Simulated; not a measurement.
# LaLu3O6: one candidate of a structure search, part 3 of 4

Aim: relax a trial structure of LaLu3O6 and see where it ends.

DFT PBE, scalar-relativistic, plane waves, PAW. The steps go on from the part before.

## (4) Full relaxation

The end of the coarse run is made exact in the group found at a tolerance of 0.06 Å and reduced to its primitive cell.

input.yaml reads:

```yaml
crystal:
  lattice:
    - [3.6914131731, 0.0, 0.0]
    - [-1.8457065866, 3.1968575838, 0.0]
    - [0.0, 0.0, 11.8159432955]
  atoms:
    - { symbol: La, position: [0.6666666667, 0.3333333333, 0.8822734627] }
    - { symbol: Lu, position: [0.6666666667, 0.3333333333, 0.3790073701] }
    - { symbol: Lu, position: [0.3333333333, 0.6666666667, 0.140076545] }
    - { symbol: Lu, position: [0.3333333333, 0.6666666667, 0.6195002039] }
    - { symbol: O, position: [0.6666666667, 0.3333333333, 0.1818414251] }
    - { symbol: O, position: [0.6666666667, 0.3333333333, 0.6602850495] }
    - { symbol: O, position: [0.3333333333, 0.6666666667, 0.3260663232] }
    - { symbol: O, position: [0.3333333333, 0.6666666667, 0.8098887237] }
    - { symbol: O, position: [0.0, 0.0, 0.0099459002] }
    - { symbol: O, position: [0.0, 0.0, 0.4911149965] }
basis:
  ecutwfc: 420
kpoints:
  mp_grid: { grid: [6, 6, 2] }
hamiltonian:
  xc: pbe
scf:
  occupations: { method: gaussian, width: 0.02 }
output:
  forces: true
  stress: true
  eigenvalues: true
  write_density: true
  write_potential: true
  elf: true
  volumetric_format: npy
relax:
  adjacent_minimum: "off"
  f_tol: 0.01
  max_steps: 80
  cell: { stress_tol: 0.05 }
```

Command:

```bash
$ dft run input.yaml --threads 4 --pin off --max-ram 8192MiB --backend cpu --events-out ev --progress --plain --runs-dir out
```

Output:

```text
Warning: RAYON_NUM_THREADS=4 ignored (pool sized by the plan → 4); use --threads N
Engine: dft, aarch64-unknown-linux-gnu
Pseudopotentials: kind: paw
Pseudopotential: La, paw, valence charge 11, recommended cutoff 420 eV (normal), La.paw
Pseudopotential: Lu, paw, valence charge 25, recommended cutoff 420 eV (normal), Lu.paw
Pseudopotential: O, paw, valence charge 6, recommended cutoff 420 eV (normal), O.paw
Functional definition: PBE
  parameter kappa = 0.804
  parameter beta = 0.06672455060314922
  exchange = pbe_x(kappa = kappa, mu = beta*pi^2/3)
  correlation = pbe_c(beta = beta)
Crystal: 10 atoms, lattice volume = 139.439 Å³
Basis set: ecut = 420 eV, 2751 PW (Γ), exchange–correlation on 50×50×160 points (8 copies of the dense FFT grid, shifted against one another)
Bands: 74, of which v1, the nominal top of the filled ones, is band 61 counted from 1 (60 counted from 0)
Symmetry: 6 space group operations
Space group: P3m1 (ITA 156), of the structure as read, at distance tolerance 5.2e-5 Å
k-points: 14 of 72 (time reversal used)
Non-local potential: La, projectors of the file, l = 0: 3, l = 1: 2, l = 2: 2, l = 3: 3
Non-local potential: Lu, projectors of the file, l = 0: 3, l = 1: 2, l = 2: 2, l = 3: 3
Non-local potential: O, projectors of the file, l = 0: 2, l = 1: 2, l = 2: 1
PAW form: soft (Blöchl's): semilocal exchange-correlation on the pseudo side does not see the compensation charge
PAW one-centre angular grid: La, 590 points (default); XC on 64 Gauss nodes
PAW one-centre angular grid: Lu, 590 points (default); XC on 64 Gauss nodes
PAW one-centre angular grid: O, 110 points (default); XC on 64 Gauss nodes
Initial density: superposition of atomic densities (neutral atoms: chi_scale 0, normalization atom), corrected by the library's trained network
Initial wavefunctions: pseudopotential atomic-orbital guess
Functional: x = pbe(κ = 0.804, μ = 0.2195149727645171), c = pbe(β = 0.06672455060314922)
SCF iter   1: F=—  HF=-53870.999012 eV  |F-HF|=—  |Δ(HF+E_count)|=         —  Δρ=3.26e-3  dr2=3.69e-2  ethr=1.77e-3  ⟨swp⟩=6.1  Hψ=4572  notcnv=0  defer=6
preconditioner: auto → Resta (q_TF=auto, 2.668 Å⁻¹)  ε∞=7.2  [insulator: Δε(μ)=3.962 eV  Ē_g=13.639 eV  σ=0.020 eV  W_gap=1.00  n_scr=52 (ndim 8)  ℏωp=33.9 eV  f_vac=0.042  D(μ)=0.00/eV (n_scr^D=0)  ε∞_Penn≈7.2]
SCF iter   2: F=—  HF=-53870.983923 eV  |F-HF|=—  |Δ(HF+E_count)|=   1.51e-2  Δρ=1.73e-3  dr2=1.38e-2  ethr=3.02e-5  ⟨swp⟩=3.3  Hψ=2464  notcnv=0  defer=102
SCF iter   3: F=—  HF=-53870.981650 eV  |F-HF|=—  |Δ(HF+E_count)|=   2.27e-3  Δρ=8.04e-4  dr2=2.23e-3  ethr=1.13e-5  ⟨swp⟩=4.4  Hψ=1758  notcnv=0  defer=102
SCF iter   4: F=—  HF=-53870.981140 eV  |F-HF|=—  |Δ(HF+E_count)|=   5.10e-4  Δρ=4.85e-4  dr2=2.53e-4  ethr=1.83e-6  ⟨swp⟩=3.4  Hψ=1894  notcnv=0  defer=102
SCF iter   5: F=—  HF=-53870.981099 eV  |F-HF|=—  |Δ(HF+E_count)|=   4.10e-5  Δρ=2.45e-4  dr2=8.05e-5  ethr=2.07e-7  ⟨swp⟩=3.1  Hψ=2354  notcnv=0  defer=102
SCF iter   6: F=—  HF=-53870.981071 eV  |F-HF|=—  |Δ(HF+E_count)|=   2.81e-5  Δρ=1.32e-4  dr2=2.73e-5  ethr=6.60e-8  ⟨swp⟩=3.0  Hψ=2391  notcnv=0  defer=102
SCF iter   7: F=—  HF=-53870.981138 eV  |F-HF|=—  |Δ(HF+E_count)|=   6.68e-5  Δρ=5.78e-5  dr2=4.41e-6  ethr=2.24e-8  ⟨swp⟩=2.0  Hψ=1749  notcnv=0  defer=102
SCF iter   8: F=—  HF=-53870.981139 eV  |F-HF|=—  |Δ(HF+E_count)|=   1.47e-6  Δρ=2.99e-5  dr2=1.18e-6  ethr=3.62e-9  ⟨swp⟩=2.1  Hψ=1758  notcnv=0  defer=102
SCF iter   9: F=—  HF=-53870.981140 eV  |F-HF|=—  |Δ(HF+E_count)|=   4.16e-7  Δρ=1.47e-5  dr2=2.13e-7  ethr=9.71e-10  ⟨swp⟩=2.1  Hψ=1693  notcnv=0  defer=102
SCF iter  10: F=-53870.981140 eV  HF=-53870.981140 eV  |F-HF|=1.14e-8  |Δ(HF+E_count)|=   1.56e-7  Δρ=4.62e-6  dr2=3.10e-8  ethr=8.20e-11  ⟨swp⟩=21.4  Hψ=11980  notcnv=0
SCF 1 converged in 10 iterations: F = -53870.981140 eV  dr2 = 3.10e-8
relax step   1: F+E_penalty+E_count = -53870.98113975 eV  Δ(F+E_penalty+E_count) = +0.000e0 eV  max|allowed force component| = 1.887e-2 eV/Å  Δτ_max = 0.0000 Å  P = -0.061 GPa  Ω = 139.439 Å³  (10 SCF iters, dr2 threshold 1.00e-7 eV, accepted)
Crystal: 10 atoms, lattice volume = 139.295 Å³
Initial density: handed on by an earlier stage of this run
Initial wavefunctions: those handed on with the density
iter 1 solved again at ethr=3.36e-7 eV; its pass at ethr=3.10e-3 eV (dr2=4.10e-4 eV) is discarded
SCF iter   1: F=—  HF=-53870.981625 eV  |F-HF|=—  |Δ(HF+E_count)|=         —  Δρ=5.35e-4  dr2=4.16e-4  ethr=3.36e-7  ⟨swp⟩=5.4  Hψ=4273  notcnv=0  defer=1
preconditioner: auto → Resta (q_TF=auto, 2.669 Å⁻¹)  ε∞=7.3  [insulator: Δε(μ)=3.887 eV  Ē_g=13.509 eV  σ=0.020 eV  W_gap=1.00  n_scr=52 (ndim 8)  ℏωp=33.9 eV  f_vac=0.042  D(μ)=0.00/eV (n_scr^D=0)  ε∞_Penn≈7.3]
SCF iter   2: F=—  HF=-53870.981530 eV  |F-HF|=—  |Δ(HF+E_count)|=   9.46e-5  Δρ=2.24e-4  dr2=6.99e-5  ethr=3.36e-7  ⟨swp⟩=2.9  Hψ=1881  notcnv=0
SCF iter   3: F=—  HF=-53870.981587 eV  |F-HF|=—  |Δ(HF+E_count)|=   5.67e-5  Δρ=9.66e-5  dr2=4.89e-6  ethr=5.73e-8  ⟨swp⟩=2.0  Hψ=1881  notcnv=0
SCF iter   4: F=—  HF=-53870.981591 eV  |F-HF|=—  |Δ(HF+E_count)|=   4.24e-6  Δρ=6.81e-5  dr2=4.92e-6  ethr=4.00e-9  ⟨swp⟩=3.1  Hψ=2447  notcnv=0
SCF iter   5: F=—  HF=-53870.981590 eV  |F-HF|=—  |Δ(HF+E_count)|=   1.09e-6  Δρ=1.15e-5  dr2=2.15e-7  ethr=4.00e-9  ⟨swp⟩=2.0  Hψ=1674  notcnv=0
SCF iter   6: F=—  HF=-53870.981590 eV  |F-HF|=—  |Δ(HF+E_count)|=   1.98e-8  Δρ=5.89e-6  dr2=5.17e-8  ethr=1.77e-10  ⟨swp⟩=2.7  Hψ=2254  notcnv=0
SCF iter   7: F=-53870.981590 eV  HF=-53870.981590 eV  |F-HF|=1.12e-8  |Δ(HF+E_count)|=   1.14e-8  Δρ=2.87e-6  dr2=1.20e-8  ethr=1.82e-11  ⟨swp⟩=17.6  Hψ=11596  notcnv=0
SCF 2 converged in 7 iterations: F = -53870.981590 eV  dr2 = 1.20e-8
relax step   2: F+E_penalty+E_count = -53870.98159010 eV  Δ(F+E_penalty+E_count) = -4.504e-4 eV  max|allowed force component| = 3.504e-2 eV/Å  Δτ_max = 0.0031 Å  P = +0.056 GPa  Ω = 139.295 Å³  energy of the carried Pulay correction = +5.209e-4 eV  (7 SCF iters, dr2 threshold 2.22e-8 eV, rejected (line search))
Crystal: 10 atoms, lattice volume = 139.388 Å³
iter 1 solved again at ethr=1.55e-7 eV; its pass at ethr=3.10e-3 eV (dr2=1.89e-4 eV) is discarded
SCF iter   1: F=—  HF=-53870.981367 eV  |F-HF|=—  |Δ(HF+E_count)|=         —  Δρ=3.50e-4  dr2=1.89e-4  ethr=1.55e-7  ⟨swp⟩=4.4  Hψ=3901  notcnv=0  defer=1
preconditioner: auto → Resta (q_TF=auto, 2.668 Å⁻¹)  ε∞=7.3  [insulator: Δε(μ)=3.891 eV  Ē_g=13.508 eV  σ=0.020 eV  W_gap=1.00  n_scr=52 (ndim 8)  ℏωp=33.9 eV  f_vac=0.042  D(μ)=0.00/eV (n_scr^D=0)  ε∞_Penn≈7.3]
SCF iter   2: F=—  HF=-53870.981325 eV  |F-HF|=—  |Δ(HF+E_count)|=   4.20e-5  Δρ=1.46e-4  dr2=3.15e-5  ethr=1.55e-7  ⟨swp⟩=2.9  Hψ=1905  notcnv=0
SCF iter   3: F=—  HF=-53870.981392 eV  |F-HF|=—  |Δ(HF+E_count)|=   6.79e-5  Δρ=6.72e-5  dr2=2.73e-6  ethr=2.58e-8  ⟨swp⟩=2.0  Hψ=1880  notcnv=0
SCF iter   4: F=—  HF=-53870.981392 eV  |F-HF|=—  |Δ(HF+E_count)|=   6.95e-7  Δρ=3.70e-5  dr2=1.14e-6  ethr=2.23e-9  ⟨swp⟩=2.9  Hψ=2107  notcnv=0
SCF iter   5: F=—  HF=-53870.981392 eV  |F-HF|=—  |Δ(HF+E_count)|=   2.09e-7  Δρ=9.71e-6  dr2=1.21e-7  ethr=9.37e-10  ⟨swp⟩=2.0  Hψ=1762  notcnv=0
SCF iter   6: F=—  HF=-53870.981392 eV  |F-HF|=—  |Δ(HF+E_count)|=   1.37e-8  Δρ=4.90e-6  dr2=3.15e-8  ethr=9.92e-11  ⟨swp⟩=3.3  Hψ=2553  notcnv=0
SCF iter   7: F=—  HF=-53870.981392 eV  |F-HF|=—  |Δ(HF+E_count)|=   3.70e-9  Δρ=1.82e-6  dr2=5.87e-9  ethr=2.58e-11  ⟨swp⟩=3.0  Hψ=2210  notcnv=0
SCF iter   8: F=—  HF=-53870.981392 eV  |F-HF|=—  |Δ(HF+E_count)|=   2.60e-9  Δρ=1.14e-6  dr2=2.24e-9  ethr=4.81e-12  ⟨swp⟩=3.1  Hψ=2363  notcnv=0
SCF iter   9: F=—  HF=-53870.981392 eV  |F-HF|=—  |Δ(HF+E_count)|=  2.91e-11  Δρ=3.75e-7  dr2=2.38e-10  ethr=1.83e-12  ⟨swp⟩=2.0  Hψ=1756  notcnv=0
SCF iter  10: F=-53870.981392 eV  HF=-53870.981392 eV  |F-HF|=2.91e-11  |Δ(HF+E_count)|=  1.53e-10  Δρ=2.24e-7  dr2=7.53e-11  ethr=1.00e-12  ⟨swp⟩=13.3  Hψ=8801  notcnv=0
SCF 3 converged in 10 iterations: F = -53870.981392 eV  dr2 = 7.53e-11
relax step   3: F+E_penalty+E_count = -53870.98139154 eV  Δ(F+E_penalty+E_count) = -2.518e-4 eV  max|allowed force component| = 1.955e-3 eV/Å  Δτ_max = 0.0015 Å  P = -0.012 GPa  Ω = 139.388 Å³  energy of the carried Pulay correction = +1.828e-4 eV  (10 SCF iters, accepted)
Initial wavefunctions: pseudopotential atomic-orbital guess (no wavefunctions were taken with the density)
iter 1 solved again at ethr=2.67e-7 eV; its pass at ethr=3.10e-3 eV (dr2=3.26e-4 eV) is discarded
SCF iter   1: F=—  HF=-53870.980993 eV  |F-HF|=—  |Δ(HF+E_count)|=         —  Δρ=1.38e-5  dr2=1.27e-7  ethr=2.67e-7  ⟨swp⟩=5.0  Hψ=9131  notcnv=0
eigensolver tolerance schedule: the retry pair's looser diagonalisation over-reported the residual by 2569.06 of it (diagonalisation noise at 0.28 of the residual, at the tolerance the schedule requests for it); recorded, not acted on — ethr = c·dr2/N_el stays at c = 1.0e-1
preconditioner: auto → Resta (q_TF=auto, 2.668 Å⁻¹)  ε∞=7.3  [insulator: Δε(μ)=3.890 eV  Ē_g=13.507 eV  σ=0.020 eV  W_gap=1.00  n_scr=52 (ndim 8)  ℏωp=33.9 eV  f_vac=0.042  D(μ)=0.00/eV (n_scr^D=0)  ε∞_Penn≈7.3]
SCF iter   2: F=—  HF=-53870.981064 eV  |F-HF|=—  |Δ(HF+E_count)|=   7.11e-5  Δρ=8.29e-6  dr2=5.82e-8  ethr=1.04e-10  ⟨swp⟩=4.0  Hψ=3545  notcnv=0
SCF iter   3: F=—  HF=-53870.981064 eV  |F-HF|=—  |Δ(HF+E_count)|=   5.46e-9  Δρ=4.61e-6  dr2=1.34e-8  ethr=4.77e-11  ⟨swp⟩=2.0  Hψ=1547  notcnv=0
SCF iter   4: F=—  HF=-53870.981064 eV  |F-HF|=—  |Δ(HF+E_count)|=   4.83e-9  Δρ=2.48e-6  dr2=3.44e-9  ethr=1.10e-11  ⟨swp⟩=2.1  Hψ=1836  notcnv=0
SCF iter   5: F=—  HF=-53870.981064 eV  |F-HF|=—  |Δ(HF+E_count)|=   2.58e-9  Δρ=1.08e-6  dr2=1.07e-9  ethr=2.82e-12  ⟨swp⟩=2.0  Hψ=1869  notcnv=0
SCF iter   6: F=—  HF=-53870.981064 eV  |F-HF|=—  |Δ(HF+E_count)|=  5.09e-11  Δρ=5.07e-7  dr2=2.57e-10  ethr=1.00e-12  ⟨swp⟩=2.6  Hψ=2059  notcnv=0
SCF iter   7: F=-53870.981064 eV  HF=-53870.981064 eV  |F-HF|=3.64e-11  |Δ(HF+E_count)|=  2.91e-11  Δρ=2.13e-7  dr2=5.49e-11  ethr=1.00e-12  ⟨swp⟩=9.6  Hψ=7730  notcnv=0
SCF 4 converged in 7 iterations: F = -53870.981064 eV  dr2 = 5.49e-11
relax step   4: F+E_penalty+E_count = -53870.98106424 eV  Δ(F+E_penalty+E_count) = +3.273e-4 eV  max|allowed force component| = 1.933e-3 eV/Å  Δτ_max = 0.0000 Å  P = -0.014 GPa  Ω = 139.388 Å³  stress off target by 1.37e-2 GPa  SCF on the basis re-selected at this cell (its energy is not comparable with the rows above)  (7 SCF iters)
basis re-selected at this cell: Δ(F+E_penalty+E_count) = +3.273e-4 eV, ΔP = -0.002 GPa vs the last step (what re-selecting the basis moved, of the pressure what is left beyond the Pulay correction that the steps carried, after the strain that the cell walked since its last selection, with what the two solves' SCF thresholds leave and, on support functions, any second-order correction that the steps lacked; it is no measure of the basis error at this ecutwfc). This SCF's stress stands 1.37e-2 GPa from its target on what of the cell is left free (relax.cell.stress_tol is 5.00e-2 GPa) and its largest allowed force component is 1.93e-3 eV/Å (relax.f_tol is 1.00e-2 eV/Å): within both
SCF converged after 7 iterations
Free energy (F): -53870.981064 eV
Harris-Foulkes:  -53870.981064 eV  (|F-HF|=3.64e-11)
Internal energy: -53870.981064 eV  (E = F + TS)
E sigma→0 (E₀):  -53870.981064 eV
Fermi energy:    14.054969 eV
--- Per-component energies (eV) ---
  E_band       = 217.488596
  E_kinetic    = 2505.634252
  E_local      = -24970.316793  (includes V_loc(G=0)·N_el)
  E_nonlocal   = 2113.828564
  E_hartree    = 10641.284493
  E_xc         = -1244.297924
  E_vxc        = -1497.529636  (∫ρ·V_xc dr)
  E_paw        = -28486.589808  (= ΣΔE_a)
  E_vpaw       = 783.288600  (= ΣTr[D̂ρ^β])
  E_aug_tail   = 0.014606  (compensation charges beyond the density's cutoff)
  E_ewald      = -14430.538454
  E_smearing   = -0.000000  (= −TS)
  E_closure    = -0.000000  (closes the sum)
  Σ components = -53870.981064   (vs F -53870.981064, Δ=0.00e0)
--- Forces (eV/Å), atoms counted from 1 ---
  atom   1  La     0.00000000    -0.00000000     0.00101423
  atom   2  Lu    -0.00000000     0.00000000    -0.00134585
  atom   3  Lu     0.00000000    -0.00000000    -0.00090871
  atom   4  Lu     0.00000000    -0.00000000     0.00048546
  atom   5  O     -0.00000000     0.00000000    -0.00137242
  atom   6  O     -0.00000000     0.00000000    -0.00032312
  atom   7  O      0.00000000    -0.00000000     0.00193525
  atom   8  O      0.00000000    -0.00000000     0.00061726
  atom   9  O      0.00000000    -0.00000000    -0.00082857
  atom  10  O      0.00000000    -0.00000000     0.00075196
  max |Σ_I F_I| component: 2.55e-5 eV/Å
--- Stress (GPa, compression-positive) ---
       -0.013639      -0.000000      -0.000000
       -0.000000      -0.013639       0.000000
       -0.000000       0.000000      -0.013681
  P = ⅓ Tr σ = -0.0137 GPa (-0.137 kbar)
--- Band table (eV; the first three rows and the last of 14) ---
  k-point 0: bands = ["-41.6287", "-41.5174", "-41.3146", "-17.8844", "-12.7229", "-12.3774", "-12.2835", "-12.2835", "-12.2051", "-12.1305", "-12.1305", "-11.9388", "-11.9388", "-5.1428", "-4.7930", "-4.3073", "-4.0033", "-3.7065", "-3.0708", "-1.1294", "-1.1294", "-0.2556", "8.5205", "8.7066", "8.7066", "8.8888", "9.0787", "9.0787", "9.1367", "9.1367", "9.1689", "9.4471", "9.4471", "9.5643", "9.6343", "9.7014", "9.7014", "9.7461", "9.7461", "9.7664", "9.7695", "9.7851", "9.7851", "9.8726", "9.9021", "9.9636", "9.9636", "10.0771", "10.0771", "10.0979", "10.0979", "10.2744", "10.3022", "10.3022", "10.8314", "11.0705", "11.2130", "11.2130", "11.8283", "11.8283", "12.1101", "16.0524", "16.5162", "17.0576", "17.0576", "17.2119", "17.4687", "17.4687", "17.5822", "17.6484", "17.6981", "17.6981", "17.7987", "18.1244"]
  k-point 1: bands = ["-41.6287", "-41.5174", "-41.3146", "-17.8844", "-12.7212", "-12.3836", "-12.2835", "-12.2835", "-12.2005", "-12.1305", "-12.1305", "-11.9388", "-11.9388", "-5.1857", "-4.6936", "-4.3600", "-4.0079", "-3.7168", "-3.0596", "-1.1294", "-1.1294", "-0.2557", "8.6234", "8.7147", "8.7337", "8.7337", "8.9705", "8.9705", "9.2264", "9.2264", "9.2612", "9.4351", "9.4351", "9.5003", "9.6576", "9.7006", "9.7006", "9.7503", "9.7503", "9.7664", "9.7699", "9.7890", "9.7890", "9.8837", "9.9021", "9.9407", "9.9407", "10.0604", "10.0979", "10.1238", "10.1238", "10.2776", "10.2776", "10.3623", "10.6944", "11.2103", "11.2103", "11.3223", "11.8263", "11.8263", "11.9035", "16.4419", "16.6610", "16.9618", "17.0733", "17.0733", "17.1395", "17.5206", "17.5206", "17.6484", "17.7374", "17.7461", "17.7461", "17.9045"]
  k-point 2: bands = ["-41.6260", "-41.5150", "-41.3120", "-17.8207", "-12.7072", "-12.4288", "-12.3517", "-12.3026", "-12.2389", "-12.1868", "-12.1473", "-12.0481", "-11.9560", "-5.1475", "-4.6272", "-4.1955", "-4.0413", "-3.8152", "-3.1552", "-1.2445", "-1.0192", "-0.2631", "8.4767", "8.6766", "8.8296", "8.8898", "8.9760", "9.1530", "9.2226", "9.2678", "9.2995", "9.4055", "9.5561", "9.5834", "9.6754", "9.7088", "9.7125", "9.7381", "9.7424", "9.7628", "9.7734", "9.7876", "9.8210", "9.8918", "9.9149", "9.9227", "10.0246", "10.0357", "10.0765", "10.0917", "10.1661", "10.2391", "10.3575", "10.4893", "10.7989", "10.8979", "11.1266", "11.4177", "11.6358", "11.7582", "12.0387", "16.2093", "16.8440", "17.0535", "17.0781", "17.2429", "17.4399", "17.5079", "17.6388", "17.6890", "17.7821", "17.9124", "17.9273", "18.1928"]
  k-point 13: bands = ["-41.6166", "-41.5064", "-41.3031", "-17.5854", "-12.7433", "-12.6695", "-12.4846", "-12.3850", "-12.3467", "-12.3349", "-12.2600", "-12.1927", "-12.1194", "-5.8666", "-4.2401", "-3.8852", "-3.7933", "-3.5318", "-3.2256", "-1.5143", "-1.3501", "-0.0166", "8.4230", "8.4312", "8.8472", "8.9237", "9.1249", "9.2904", "9.4242", "9.4874", "9.5670", "9.6484", "9.6701", "9.6827", "9.7109", "9.7307", "9.7478", "9.7509", "9.8161", "9.8317", "9.8443", "9.8482", "9.8660", "9.8793", "9.9693", "9.9954", "10.0298", "10.0443", "10.0751", "10.2633", "10.5104", "10.5520", "10.7063", "10.7676", "10.8248", "10.9109", "11.2609", "11.2842", "11.4124", "11.6486", "11.7409", "16.2486", "16.4632", "16.8418", "16.9481", "17.1825", "17.4021", "17.5133", "17.5765", "17.7749", "18.3594", "18.5025", "18.6181", "18.6437"]
--- Relaxed structure (3 steps of the walk, 2 accepted, 1 SCFs on fresh bases) ---
  F+E_penalty+E_count = -53870.98106424 eV   max|allowed force component| = 1.933e-3 eV/Å   (the final SCF, on the basis selected at the relaxed cell)
  cell:  # Å, volume = 139.3884 Å³
    - [3.6902543068834865, 2.8858438735115618e-11, -1.309594478392615e-20]
    - [-1.8451271534667355, 3.195853976171606, 1.5833207922638716e-20]
    - [-4.1919160416864366e-20, 3.4319269357283614e-20, 11.819074383348378]
  atoms:
    - { symbol: La, position: [0.6666666666666667, 0.33333333333333337, 0.8822549474450057] }
    - { symbol: Lu, position: [0.6666666666666667, 0.33333333333333337, 0.37908153572673975] }
    - { symbol: Lu, position: [0.33333333333333337, 0.6666666666666667, 0.14005367597062499] }
    - { symbol: Lu, position: [0.33333333333333337, 0.6666666666666667, 0.6194381656113606] }
    - { symbol: O, position: [0.6666666666666667, 0.33333333333333337, 0.18195011183290566] }
    - { symbol: O, position: [0.6666666666666667, 0.33333333333333337, 0.6603985324268279] }
    - { symbol: O, position: [0.33333333333333337, 0.6666666666666667, 0.3259724906239764] }
    - { symbol: O, position: [0.33333333333333337, 0.6666666666666667, 0.809759393330022] }
    - { symbol: O, position: [5.6217469961705445e-21, -3.0435664632620504e-32, 0.00993640866230928] }
    - { symbol: O, position: [-2.3538670411864896e-20, 1.2779447960670741e-31, 0.49115473827022843] }
```

Run time: 26 s. Hardware: 4 threads of Arm Neoverse V1, shared host; peak memory 0.52 GiB.

Step by step:

```
step  E - E(step 1) (eV/cell)  largest force component (eV/Å)  pressure (GPa)  volume (Å³)
   1                   0.0000                          0.0189           -0.06       139.44
   2                  -0.0004                          0.0350            0.06       139.29
   3                  -0.0003                          0.0020           -0.01       139.39
   4                   0.0001                          0.0019           -0.01       139.39
```

Step 1 is the start. Step 4 repeats the geometry before it on a plane-wave basis chosen anew for that cell, so its energy need not be comparable with the rows above. Step 2 was tried and not accepted.

|  | before | after | change |
| --- | --- | --- | --- |
| a (Å) | 3.691 | 3.690 | 0.0 % |
| b (Å) | 3.691 | 3.690 | 0.0 % |
| c (Å) | 11.816 | 11.819 | 0.0 % |
| volume (Å³/atom) | 13.94 | 13.94 | 0.0 % |
| shortest distance (Å) | 2.185 | 2.185 | 0.0 % |
| space group (0.01 Å) | P3m1 | P3m1 | same |

The run keeps the 6 symmetry operations of the start, so it could not have lowered the symmetry.

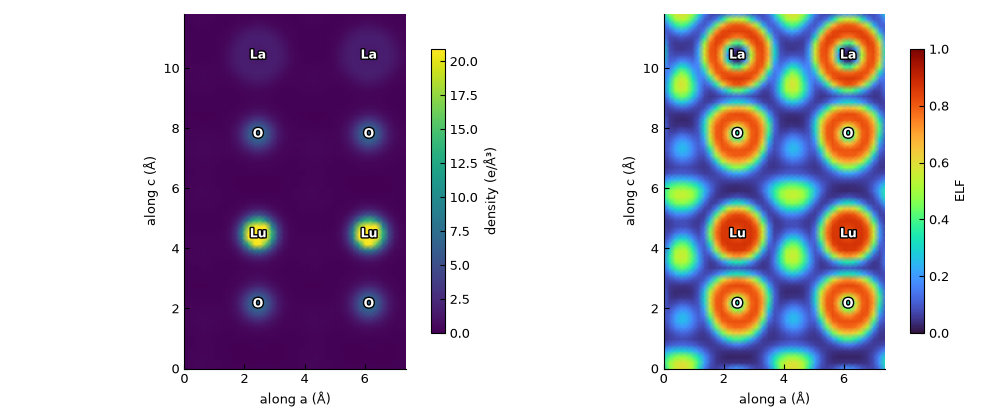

Density (left) and ELF (right) in a lattice plane of the grid's cell (edges 3.69 and 11.82 Å, at 0.333 of the third edge), which holds La and Lu and O. Only atoms in the plane are labelled; the density scale stops at 20.90 e/Å³. Both are smooth fields of the valence electrons: close to the nuclei they are not physical.

The highest ELF values outside the cores: 0.83 in the shell around O, 0.6 Å from O.

[end of part 3 of 4]
